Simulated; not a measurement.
# O_i in LiMgVO₄ by PBEsol and r²SCAN

An O interstitial, placed in a void with 5 neighbours (O_i) in LiMgVO₄ (Cmcm), in a supercell of 56 atoms, run with PBEsol and with r²SCAN, both on PBEsol geometries, the first with 2 × 2 × 2 k-points, the second with 1 × 1 × 1 k-points. Chemical potentials are those of the pure elements in each functional. For O this is the O-rich limit, where the defect costs the least; other conditions shift all charge states alike. Each panel has its own valence edge at zero. The table lists the levels that lie inside the gap in both.

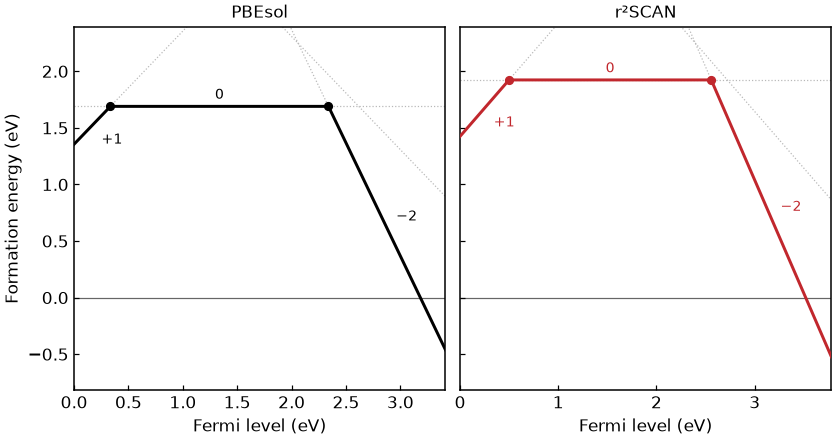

| level above the valence edge (eV) | PBEsol | r²SCAN |
| --- | --- | --- |
| ε(+1/0) | 0.33 | 0.50 |
| ε(0/−2) | 2.34 | 2.56 |
| gap | 3.41 | 3.78 |

The gap opens from 3.41 eV in PBEsol to 3.78 eV in r²SCAN. Through the gap the lowest state goes +1 → 0 → −2 in both. Of the levels inside both gaps, counted from each one's valence edge, ε(0/−2) moves the most, up by 0.22 eV. Under these conditions the neutral defect costs 1.69 eV in PBEsol and 1.92 eV in r²SCAN. The k-points differ too, so differences of a tenth of an eV needn't come from the functional. Charge states from +1 to −2 were run. Only this site was run; in some charge states another one may be lower. Where a line runs below zero the crystal would take up the defect until the Fermi level has moved. Dotted lines continue the other charge states. The host's structure is taken as given; whether LiMgVO₄ has it at room conditions isn't tested.

Unless a measurement is named, the values are calculated.

Wall times in the study that this comes from, which may hold more runs than are used here, all on 4 threads of Intel Xeon 6975P-C (Granite Rapids), shared host:

| run | level | formula | atoms | charge | k-mesh | cutoff | runs | wall time |
| --- | --- | --- | --- | --- | --- | --- | --- | --- |
| relaxation of atoms | PBEsol | Li8Mg8V8O33 | 57 | -2 to 0 | 1×1×1 | 420 eV | 2 | 54 to 68 s each |
| relaxation of atoms | PBEsol, spin-polarised | Li8Mg8V8O33 | 57 | -2 to +1 | 1×1×1 | 420 eV | 4 | 98 s to 2.1 min each |
| relaxation of atoms | PBEsol | LiMgVO4 | 28 | 0 | 1×1×2 | 420 eV | 1 | 2.6 s |
| SCF and bands | PBEsol | LiMgVO4 | 14 | 0 | 6×6×5 | 420 eV | 2 | 8.8 to 9.1 s each |
| SCF, from a saved state | PBEsol | Li8Mg8V8O33 | 57 | -2 to 0 | 2×2×2 | 420 eV | 6 | 17 to 27 s each |
| SCF and fields at the nuclei, from a saved state | PBEsol, spin-polarised | Li8Mg8V8O33 | 57 | -2 to +1 | 2×2×2 | 420 eV | 4 | 41 to 57 s each |
| SCF | PBEsol | LiMgVO4 | 28 | 0 | 2×2×4 | 420 eV | 1 | 5.4 s |
| place-levels (post-processing) | PBEsol | Li8Mg8V8O33 | 57 | 0 | – | – | 1 | 0.45 s |
| SCF | r2SCAN | Li8Mg8V8O33 | 57 | -2 to 0 | 1×1×1 | 500 eV | 2 | 13 to 14 s each |
| SCF and fields at the nuclei | r2SCAN, spin-polarised | Li8Mg8V8O33 | 57 | -2 to +1 | 1×1×1 | 500 eV | 4 | 37 to 44 s each |
| SCF | r2SCAN | LiMgVO4 | 56 | 0 | 1×1×1 | 500 eV | 1 | 6.9 s |
| SCF and bands | r2SCAN | LiMgVO4 | 14 | 0 | 6×6×5 | 500 eV | 1 | 15 s |
| place-levels (post-processing) | r2SCAN | Li8Mg8V8O33 | 57 | 0 | – | – | 1 | 0.27 s |

Each time is that of one step. Some steps read the files of earlier runs, which need not all be listed here.
